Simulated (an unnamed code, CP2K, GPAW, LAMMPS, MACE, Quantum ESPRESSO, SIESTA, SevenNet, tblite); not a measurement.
# Quantum ESPRESSO runs on glassy 52SiO2-24B2O3-12Na2O-12CaO (mol %) (84 atoms)

How do the settings of Quantum ESPRESSO change the result for glassy 52SiO2-24B2O3-12Na2O-12CaO (mol %) (84 atoms)? A plane-wave run serves as the yardstick.

Calculated with Quantum ESPRESSO 7.5; the method is named at each step.

### 1. The starting structure

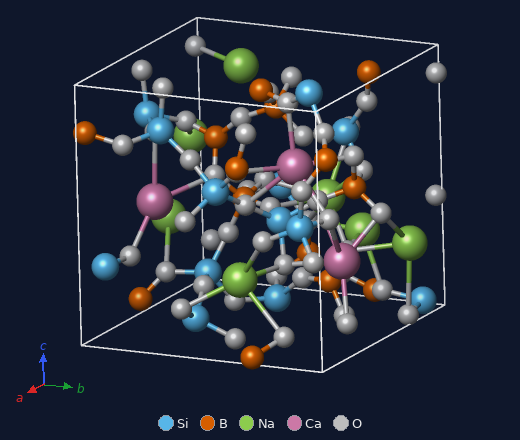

The starting structure, seen slightly off an axis (silicon blue, boron orange, sodium green, calcium pink, oxygen light grey). Bonds to atoms that aren't drawn are left out. Some periodic images of atoms are drawn too.

The cell holds 84 atoms: 13 Si, 12 B, 6 Na, 3 Ca and 50 O. Cell: a = 9.907 Å, b = 9.907 Å, c = 9.907 Å, α = 90.0°, β = 90.0°, γ = 90.0°. 84 atoms (13 Si, 12 B, 6 Na, 3 Ca, 50 O) placed at random at 2.3 g/cm³, melted at 3000 K for 20 ps at fixed volume with the Buckingham and Coulomb pair potential of Guillot and Sator (Geochim. Cosmochim. Acta 71, 1249 (2007)) with the boron terms of Wang et al. (J. Non-Cryst. Solids 498, 294 (2018)). Quenched from 3000 K to 300 K at 50 K/ps and fixed volume, held 10 ps at zero pressure.

The yardstick, on the same geometry:

| Item | Value |
| --- | --- |
| method | Kohn-Sham DFT, PBE, PAW, plane waves (unnamed code); cutoff 420 eV, Γ point, fermi-dirac smearing of 0.05 eV; PAW set soft_2 |
| r.m.s. force component | 1.154 eV/Å |
| longest force | 5.225 eV/Å |
| pressure | 1.028 GPa |
| gap (highest filled to lowest empty level) | 3.286 eV |
| SCF cycles | 9 |
| time | 10 s on 4 threads of Arm Neoverse V2, shared host |
| CPU time | 39 s |

### 2. PBE, sssp-1.3.0-efficiency, 60/480 Ry

Method: Kohn-Sham DFT, PBE, SSSP efficiency 1.3.0 pseudopotentials, plane waves.

pw.in reads:

```
&control
  calculation = 'scf'
  pseudo_dir = './pseudo'
  outdir = './tmp'
  disk_io = 'none'
  tprnfor = .true.
  tstress = .true.
/
&system
  ibrav = 0
  nat = 84
  ntyp = 5
  ecutwfc = 60
  ecutrho = 480
  nosym = .true.
  occupations = 'smearing'
  smearing = 'fd'
  degauss = 0.003675
/
&electrons
  conv_thr = 4.2e-07
  electron_maxstep = 100
  mixing_beta = 0.4
  mixing_mode = 'plain'
  diagonalization = 'david'
/
ATOMIC_SPECIES
Si 28.085 Si.upf
B 10.810 B.upf
Na 22.990 Na.upf
Ca 40.078 Ca.upf
O 15.999 O.upf
CELL_PARAMETERS angstrom
9.90728 0.00000 0.00000
0.00000 9.90728 0.00000
0.00000 0.00000 9.90728
ATOMIC_POSITIONS crystal
Si 0.91329 0.87729 0.51821
Si 0.28364 0.44892 0.04252
Si 0.76891 0.23315 0.78976
Si 0.75657 0.84944 0.99369
Si 0.96153 0.08840 0.30166
Si 0.07985 0.37522 0.41590
Si 0.26438 0.74086 0.70648
Si 0.50762 0.04598 0.76513
Si 0.55634 0.61140 0.42771
Si 0.09841 0.95956 0.03928
Si 0.47332 0.26262 0.17180
Si 0.76253 0.35579 0.08013
Si 0.82033 0.48194 0.59258
B 0.92469 0.99906 0.79628
B 0.32385 0.87648 0.96484
B 0.39878 0.27154 0.67206
B 0.44658 0.86705 0.55340
B 0.63386 0.58640 0.94594
B 0.03174 0.45467 0.15026
B 0.55430 0.02056 0.06585
B 0.35999 0.71004 0.15603
B 0.99883 0.70910 0.02712
B 0.37898 0.37256 0.44198
B 0.39136 0.52116 0.81322
B 0.98855 0.66030 0.74491
Na 0.17334 0.05206 0.59746
Na 0.12968 0.24504 0.87411
Na 0.09602 0.71436 0.28266
Na 0.22364 0.63931 0.43682
Na 0.82480 0.57636 0.26565
Na 0.27451 0.00288 0.30895
Ca 0.59630 0.88522 0.31065
Ca 0.63776 0.13385 0.47312
Ca 0.67527 0.74001 0.67892
O 0.34435 0.77851 0.27401
O 0.68113 0.53276 0.51128
O 0.37672 0.13781 0.71420
O 0.91708 0.72459 0.45153
O 0.39001 0.30809 0.30752
O 0.44616 0.28602 0.54026
O 0.96044 0.91389 0.67589
O 0.51904 0.74997 0.50895
O 0.40130 0.78763 0.04133
O 0.72486 0.49871 0.00599
O 0.87745 0.78092 0.08057
O 0.26786 0.52506 0.89477
O 0.11027 0.67996 0.67943
O 0.62847 0.32308 0.16727
O 0.50788 0.02778 0.93218
O 0.37881 0.62417 0.70798
O 0.40306 0.38061 0.75954
O 0.89617 0.14026 0.75649
O 0.43100 0.50768 0.43501
O 0.95074 0.41953 0.50606
O 0.31895 0.57565 0.14361
O 0.51011 0.89980 0.69336
[... 24 atom lines left out ...]
O 0.63788 0.14251 0.74242
O 0.04746 0.21678 0.37056
O 0.59362 0.64357 0.27115
O 0.01084 0.57991 0.08135
K_POINTS gamma
```

On the command line:

```
$ OMP_NUM_THREADS=1 mpirun -np 4 pw.x -in pw.in > output.txt
```

The program printed:

```text
Program PWSCF
     gamma-point specific algorithms are used
     one sub-group per band group will be used
     scalapack distributed-memory algorithm (size of sub-group:  2*  2 procs)
     Parallelization info
     sticks:   dense  smooth     PW     G-vecs:    dense   smooth      PW
     Min        3347    1675    416               291273   102988   12870
     Max        3350    1678    418               291274   102994   12872
     Sum       13397    6705   1669              1165095   411965   51483
     bravais-lattice index     =            0
     lattice parameter (alat)  =      18.7220  a.u.
     unit-cell volume          =    6562.3579 (a.u.)^3
     number of atoms/cell      =           84
     number of atomic types    =            5
     number of electrons       =       472.00
     number of Kohn-Sham states=          283
     kinetic-energy cutoff     =      60.0000  Ry
     charge density cutoff     =     480.0000  Ry
     scf convergence threshold =      4.2E-07
     mixing beta               =       0.4000
     number of iterations used =            8  plain     mixing
     Exchange-correlation= SLA  PW   PBX  PBC
                           (   1   4   3   4   0   0   0)
     crystal axes: (cart. coord. in units of alat)
               a(1) = (   1.000000   0.000000   0.000000 )
               a(2) = (   0.000000   1.000000   0.000000 )
               a(3) = (   0.000000   0.000000   1.000000 )
     reciprocal axes: (cart. coord. in units 2 pi/alat)
               b(1) = (  1.000000  0.000000  0.000000 )
               b(2) = (  0.000000  1.000000  0.000000 )
               b(3) = (  0.000000  0.000000  1.000000 )
     PseudoPot. # 1 for Si:
     Pseudo is Ultrasoft + core correction, Zval =  4.0
     PseudoPot. # 2 for B :
     Pseudo is Ultrasoft + core correction, Zval =  3.0
     PseudoPot. # 3 for Na:
     Pseudo is Ultrasoft, Zval =  9.0
     PseudoPot. # 4 for Ca:
     Pseudo is Ultrasoft + core correction, Zval = 10.0
     PseudoPot. # 5 for O :
     Pseudo is Projector augmented-wave + core cor, Zval =  6.0
     atomic species   valence    mass     pseudopotential
     Si                4.00    28.08500     Si( 1.00)
     B                 3.00    10.81000     B ( 1.00)
     Na                9.00    22.99000     Na( 1.00)
     Ca               10.00    40.07800     Ca( 1.00)
     O                 6.00    15.99900     O ( 1.00)
     No symmetry found
   Cartesian axes
     number of k points=     1  Fermi-Dirac smearing, width (Ry)=  0.0037
                       cart. coord. in units 2pi/alat
        k(    1) = (   0.0000000   0.0000000   0.0000000), wk =   2.0000000
     Dense  grid:   582548 G-vectors     FFT dimensions: ( 135, 135, 135)
     Smooth grid:   205983 G-vectors     FFT dimensions: (  96,  96,  96)
     Initial potential from superposition of free atoms
     starting charge     471.9352, renormalised to     472.0000
     Starting wfcs are  360 randomized atomic wfcs
     Self-consistent Calculation
     iteration #  1     ecut=    60.00 Ry     beta= 0.40
     total energy              =   -3108.90307915 Ry
     estimated scf accuracy    <      18.17620984 Ry
     iteration #  2     ecut=    60.00 Ry     beta= 0.40
     total energy              =   -3113.03124015 Ry
     estimated scf accuracy    <       0.76145491 Ry
     iteration #  3     ecut=    60.00 Ry     beta= 0.40
     total energy              =   -3113.08284258 Ry
     estimated scf accuracy    <       0.30158547 Ry
     iteration #  4     ecut=    60.00 Ry     beta= 0.40
     total energy              =   -3113.10679642 Ry
     estimated scf accuracy    <       0.05486640 Ry
     iteration #  5     ecut=    60.00 Ry     beta= 0.40
     total energy              =   -3113.10872863 Ry
     estimated scf accuracy    <       0.01702012 Ry
     iteration #  6     ecut=    60.00 Ry     beta= 0.40
     total energy              =   -3113.10845241 Ry
     estimated scf accuracy    <       0.00297113 Ry
     iteration #  7     ecut=    60.00 Ry     beta= 0.40
     total energy              =   -3113.10972816 Ry
     estimated scf accuracy    <       0.00077170 Ry
     iteration #  8     ecut=    60.00 Ry     beta= 0.40
     total energy              =   -3113.10978124 Ry
     estimated scf accuracy    <       0.00008495 Ry
     iteration #  9     ecut=    60.00 Ry     beta= 0.40
     total energy              =   -3113.10981475 Ry
     estimated scf accuracy    <       0.00000484 Ry
     iteration # 10     ecut=    60.00 Ry     beta= 0.40
     End of self-consistent calculation
          k = 0.0000 0.0000 0.0000 ( 25742 PWs)   bands (ev):
   -46.8815 -46.7795 -46.3655 -46.3257 -45.9707 -45.3471 -34.9321 -34.7807
   -34.4638 -18.8505 -18.7967 -18.7540 -18.7126 -18.6980 -18.6789 -18.6639
   -18.3327 -18.2811 -18.2482 -18.2193 -18.1612 -17.8965 -17.8163 -17.7299
   -17.3096 -17.2972 -17.2739 -17.2604 -16.7784 -16.6791 -16.5241 -16.3710
   -16.2464 -16.0738 -16.0223 -15.9558 -15.9103 -15.8642 -15.7958 -15.6957
   -15.6517 -15.5491 -15.4974 -15.4471 -15.3956 -15.3589 -15.3049 -15.2300
   -15.1560 -15.1163 -15.0560 -14.9681 -14.8717 -14.8633 -14.8159 -14.6994
   -14.6602 -14.4336 -14.4089 -14.3666 -14.2197 -14.1745 -14.1422 -14.0529
   -14.0004 -13.9360 -13.7835 -13.7534 -13.6227 -13.5761 -13.4991 -13.4431
   -13.3586 -13.3211 -13.2894 -13.2329 -13.1217 -12.9847 -12.8429 -12.6686
   -12.3456 -12.0657 -12.0335 -11.8054 -11.7389 -11.0495  -6.3218  -6.1186
    -5.5901  -5.2840  -5.1258  -4.9829  -4.8895  -4.6854  -4.5300  -4.2701
[...]
9.4951   9.6812   9.7684   9.9105  10.0181  10.1479  10.2197  10.3476
    10.3821  10.5343  10.5569  10.5825  10.7026  10.7167  10.8216  10.8705
    10.9726  11.0450  11.1806  11.2041  11.2896  11.3055  11.3578  11.4720
    11.5081  11.5627  11.7540  11.8211  11.9318  11.9834  12.0355  12.0974
    12.1675  12.2644  12.3395  12.4337  12.4845  12.5251  12.6114  12.6473
    12.6936  12.7673  12.8038
     the Fermi energy is     6.6664 ev
!    total energy              =   -3113.10981686 Ry
     estimated scf accuracy    <       0.00000041 Ry
     smearing contrib. (-TS)   =      -0.00000000 Ry
     internal energy E=F+TS    =   -3113.10981686 Ry
     The total energy is F=E-TS. E is the sum of the following terms:
     one-electron contribution =   -1391.68044428 Ry
     hartree contribution      =     941.03346071 Ry
     xc contribution           =    -617.81107530 Ry
     ewald contribution        =   -1569.70638372 Ry
     one-center paw contrib.   =    -474.94537428 Ry
     convergence has been achieved in  10 iterations
     Forces acting on atoms (cartesian axes, Ry/au):
     atom    1 type  1   force =    -0.03151770   -0.08062693    0.00577161
     atom    2 type  1   force =    -0.06792016    0.11406896    0.00038030
     atom    3 type  1   force =     0.00154460   -0.08928290    0.07691623
     atom    4 type  1   force =     0.13081709   -0.08604997   -0.11146538
     atom    5 type  1   force =    -0.09413581    0.05438835    0.07127650
     atom    6 type  1   force =     0.00864399   -0.06063157   -0.06572330
     atom    7 type  1   force =    -0.00316543   -0.03995651    0.07892580
     atom    8 type  1   force =    -0.00399767   -0.00157795    0.06552241
     atom    9 type  1   force =    -0.05583340   -0.05169173   -0.10763349
     atom   10 type  1   force =    -0.00760838    0.01473396   -0.05728857
     atom   11 type  1   force =    -0.00394067    0.11472611    0.04820394
     atom   12 type  1   force =    -0.00712969    0.02733165   -0.05709775
[...]
atom   80 type  5   force =     0.10529113    0.03452462   -0.04837902
     atom   81 type  5   force =    -0.01248792    0.01842641   -0.04540038
     atom   82 type  5   force =     0.02370882    0.00476026    0.00011845
     atom   83 type  5   force =     0.04546509    0.02896957    0.06011692
     atom   84 type  5   force =    -0.00285623   -0.02154606    0.05765053
     Total force =     0.714413     Total SCF correction =     0.000910
     Computing stress (Cartesian axis) and pressure
          total   stress  (Ry/bohr**3)                   (kbar)     P=        9.52
   0.00001475  -0.00006062  -0.00006516            2.17       -8.92       -9.59
  -0.00006062   0.00007570  -0.00011338           -8.92       11.14      -16.68
  -0.00006516  -0.00011338   0.00010375           -9.59      -16.68       15.26
     Message from routine punch:
     Nothing written, as per user request (disk_io='none')
```

Banners, paths, timers and routine set-up lines are dropped from the logs unmarked, and long logs keep their key lines alone; longer cuts are marked.

Compared with the plane-wave run:

```yaml
r_m_s_force_component: 1.157 eV/Å
r_m_s_difference_of_force_components: 31.99 meV/Å
longest_difference_of_force_vectors: 115.4 meV/Å
force_difference_over_r_m_s_force: 2.773 %
slope_of_forces_against_the_reference_s: 1.003
correlation_of_force_components: 0.9996
spacing_of_highest_filled_and_lowest_empty_level: 3.291 eV
gap_difference: 0.0049 eV
pressure: 0.9523 GPa
pressure_difference: -0.0757 GPa
```

Length of the force difference by element (eV/Å):

```csv
element,atoms,mean,most
B,12,0.018,0.049
Ca,3,0.0065,0.0074
Na,6,0.018,0.030
O,50,0.062,0.12
Si,13,0.034,0.075
```

Levels nearest the highest filled one (eV from it): -0.92, -0.83, -0.74, -0.66, -0.62, -0.60, -0.49, -0.35, -0.35, -0.24, -0.14, 0.00, 3.29, 4.29, 4.36, 4.64, 4.72, 4.90, 4.99, 5.13, 5.24, 5.37, 5.44, 5.57.

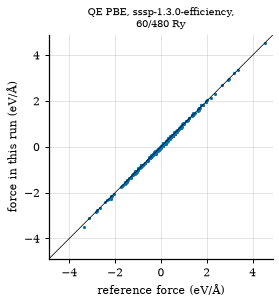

Force components against those of the reference; the line marks equality.

The surroundings of Na31, picked at random, nearest first, numbered as they follow in the input and with coordinates relative to it.

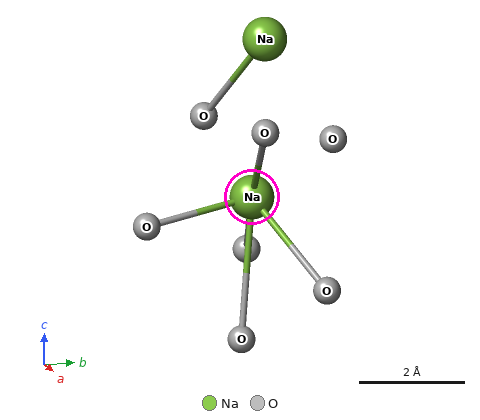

The atoms of the table, within 3.2 Å (arrows a, b, c point along x, y, z); some may hide others; the central atom is ringed.

```csv
atom,x,y,z,distance (Å),bonds,Fx,Fy,Fz (eV/Å)
Na31,0.00,0.00,0.00,0.00,5,0.43,-0.11,-0.21
O35,0.69,-2.22,-0.35,2.35,5,-0.51,-0.06,0.02
O70,1.89,-0.18,1.61,2.48,4,-0.03,-0.04,-0.78
O71,-0.08,-0.19,-2.77,2.78,3,-1.22,2.15,0.41
O58,2.19,0.96,-1.45,2.79,4,0.37,-1.54,0.56
O61,-2.43,0.47,-1.48,2.89,3,1.19,-0.33,-0.57
O80,-2.75,-0.30,1.07,2.97,3,2.71,0.89,-1.24
Na26,-1.00,0.49,2.86,3.07,4,-0.15,-0.38,0.10
O82,-2.25,2.12,0.61,3.15,2,0.61,0.12,0.00
```

Forces lie 2.8 % from the reference's.

### 3. PBE, sssp-1.3.0-efficiency, 30/240 Ry

Method: Kohn-Sham DFT, PBE, SSSP efficiency 1.3.0 pseudopotentials, plane waves.

Changes to pw.in since step 2:

```diff
@@ -12,4 +12,4 @@
   ntyp = 5
-  ecutwfc = 60
-  ecutrho = 480
+  ecutwfc = 30
+  ecutrho = 240
   nosym = .true.
```

On the command line:

```
$ OMP_NUM_THREADS=1 mpirun -np 2 pw.x -in pw.in > output.txt
```

The program printed:

```text
[banner, memory and clock lines left out]
Program PWSCF
     gamma-point specific algorithms are used
     bravais-lattice index     =            0
     lattice parameter (alat)  =      18.7220  a.u.
     unit-cell volume          =    6562.3579 (a.u.)^3
     number of atoms/cell      =           84
     number of atomic types    =            5
     number of electrons       =       472.00
     number of Kohn-Sham states=          283
     kinetic-energy cutoff     =      30.0000  Ry
[... lines left out ...]
     scf convergence threshold =      4.2E-07
[... lines left out ...]
     number of k points=     1  Fermi-Dirac smearing, width (Ry)=  0.0037
[... lines left out ...]
     total energy              =   -3106.60827750 Ry
[... lines left out ...]
     total energy              =   -3109.88895194 Ry
[... lines left out ...]
     total energy              =   -3109.90612960 Ry
[... lines left out ...]
     total energy              =   -3109.92390741 Ry
[... lines left out ...]
     total energy              =   -3109.92390999 Ry
[... lines left out ...]
   -46.9038 -46.7998 -46.3894 -46.3520 -45.9961 -45.3717 -34.9204 -34.7649
   -34.4513 -18.8594 -18.8057 -18.7635 -18.7195 -18.7050 -18.6895 -18.6714
   -18.3436 -18.2918 -18.2589 -18.2331 -18.1743 -17.9092 -17.8289 -17.7448
[...]
11.5181  11.5626  11.7504  11.8253  11.9393  11.9849  12.0427  12.1041
    12.1699  12.2680  12.3462  12.4353  12.4893  12.5281  12.6208  12.6559
    12.7019  12.7706  12.7984
     the Fermi energy is     6.6591 ev
!    total energy              =   -3109.92391041 Ry
     estimated scf accuracy    <       0.00000016 Ry
     smearing contrib. (-TS)   =      -0.00000000 Ry
     internal energy E=F+TS    =   -3109.92391041 Ry
     The total energy is F=E-TS. E is the sum of the following terms:
     one-electron contribution =   -1385.73709378 Ry
     hartree contribution      =     938.07217933 Ry
     xc contribution           =    -617.22768301 Ry
     ewald contribution        =   -1569.70638550 Ry
     one-center paw contrib.   =    -475.32492743 Ry
     convergence has been achieved in  10 iterations
     Forces acting on atoms (cartesian axes, Ry/au):
     atom    1 type  1   force =    -0.03149152   -0.08006532    0.00527553
     atom    2 type  1   force =    -0.06703309    0.11385941    0.00091209
     atom    3 type  1   force =     0.00146368   -0.08852178    0.07704353
[...]
atom   83 type  5   force =     0.04639106    0.02920730    0.05694197
     atom   84 type  5   force =    -0.00293612   -0.02193543    0.05705264
     Total force =     0.715731     Total SCF correction =     0.000865
     Computing stress (Cartesian axis) and pressure
          total   stress  (Ry/bohr**3)                   (kbar)     P=     -363.63
  -0.00252353  -0.00006342  -0.00006376         -371.22       -9.33       -9.38
  -0.00006342  -0.00245860  -0.00010872           -9.33     -361.67      -15.99
  -0.00006376  -0.00010872  -0.00243352           -9.38      -15.99     -357.98
     Message from routine punch:
     Nothing written, as per user request (disk_io='none')
```

Numbers from this run, and their distance from the reference:

```
r.m.s. force component                           : 1.159 eV/Å
r.m.s. difference of force components            : 86.34 meV/Å
longest difference of force vectors              : 319.2 meV/Å
force difference over r.m.s. force               : 7.484 %
slope of forces against the reference's          : 1.002
correlation of force components                  : 0.9972
gap (highest filled to lowest empty level) : 3.243 eV
gap difference                                   : -0.0426 eV
pressure                                         : -36.36 GPa
pressure difference                              : -37.39 GPa
energy less the same-level run's                 : 516 meV/atom
r.m.s. force difference from the same-level run  : 60.73 meV/Å
```

This is a coarse setting, run to see what it loses.

Against the first run (2.8 %), the force difference from the reference is 7.5 %: the cutoff matters here.

The difference per atom is largest on O (0.17 eV/Å on average, against 0.036 on B).

### 4. Side by side

Differences are against the plane-wave reference, forces as r.m.s. over components; share is that over the reference's r.m.s. force, slope the least-squares factor from reference forces to these. Total energies of different programs have different zeros and aren't compared.

```csv
run,"Δ force, r.m.s. (meV/Å)",share (%),slope,Δ pressure (GPa),Δ gap (eV),cores,CPU time,memory (GiB)
reference,-,-,-,-,-,4,39 s,1.3
"QE PBE, sssp-1.3.0-efficiency, 60/480 Ry",32.0,2.77,1.003,-0.0757,0.0049,4,-,-
"QE PBE, sssp-1.3.0-efficiency, 30/240 Ry (coarse)",86.3,7.48,1.002,-37.4,-0.0426,2,-,-
```

Rows marked coarse were listed beforehand as settings not expected to be converged; some can still land near the reference.

CPU time is summed over cores on a shared host, where runs went side by side, so it is rough.

Within one program, basis, potentials and functional, energies share a zero. Each run against its twin at the usual cutoff or grid and solver:

```csv
run,twin,Δ energy (meV/atom),"Δ force, r.m.s. (meV/Å)"
"QE PBE, sssp-1.3.0-efficiency, 30/240 Ry","sssp-1.3.0-efficiency, 60/480 Ry",516,60.7
```

### 5. Results

| Property | Result |
| --- | --- |
| nearest in forces | QE PBE, sssp-1.3.0-efficiency, 60/480 Ry, 2.8 % |

In words: PBE on plane waves or a grid with other potentials, cutoffs or grids, coarse settings apart, differs from the reference by 2.8 % (QE PBE, sssp-1.3.0-efficiency, 60/480 Ry) of the r.m.s. force; this holds the reference's own error, so differences of a few per cent don't tell which side is nearer the exact PBE result (QE's 60 Ry are 816 eV, against the reference's 420 eV). Runs with settings chosen to be coarse differ by 7.5 % (QE PBE, sssp-1.3.0-efficiency, 30/240 Ry), their programs' other errors included. At the same functional, gaps differ from the reference's 3.29 eV by between -0.04 and +0.00 eV. In pressure, QE PBE, sssp-1.3.0-efficiency, 30/240 Ry misses by -37.4 GPa, at the same functional; a cutoff this low leaves a large Pulay stress. The quench rate of 50 K/ps is many orders above laboratory rates, so the cell is likely richer in defects and strain than a real sample. The network of bonds at the start is that of the classical potential that made the cell, and needn't be the one that DFT or experiment would give. The electronic-structure runs sample only Γ, in a cell whose shortest periodic width is 10 Å.

[Also dropped from logs without a mark: logging warnings of Python, and SIESTA's first energy breakdown and zero terms.]

[Logs are printed without paths, hosts, clocks, repeated set-up lines and the standing remarks that a program may print on its own settings, such as how far it seeks lower states.]

[Hosts, paths, dates, database ids (printed as entryN), source tags and the programs' standing remarks are cut or masked in the printed files.]
